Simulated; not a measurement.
# How volume shifts the phonons of LuBi

LuBi in the cubic space group Fm3̄m; a = 6.134 Å. Phonons computed with PBEsol in the unnamed code at this volume V and at 0.97 and 1.03 V.

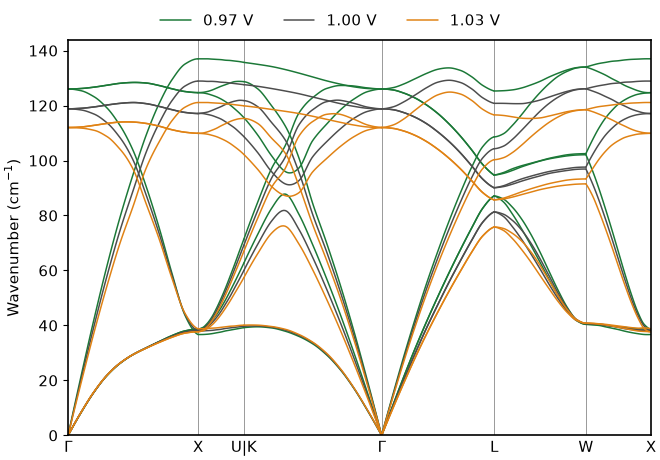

From 97 to 103 % of the volume the highest frequency goes from 137 cm⁻¹ to 125 cm⁻¹. Not every branch softens on expansion: branch 1 at X hardens.

The run says nothing on whether this crystal structure is the stable one.

Measured cost of this study's runs, whether or not they are used above (unnamed code, PBEsol, LuBi, 2 atoms, cutoff 420 eV), all on 4 threads of Arm Neoverse V1, shared host:

| run | k-mesh | q-mesh | runs | wall time |
| --- | --- | --- | --- | --- |
| SCF | 6×6×6 | – | 1 | 0.7 s |
| cell relaxation | 12×12×12 | – | 2 | 3.9 to 9.4 s each |
| DFPT phonons | 12×12×12 | – | 1 | 18 s |
| DFPT phonons | 12×12×12 | 4×4×4 | 3 | 9.1 to 9.5 min each |
| SCF | 12×12×12 | – | 2 | 1.9 to 2.4 s each |
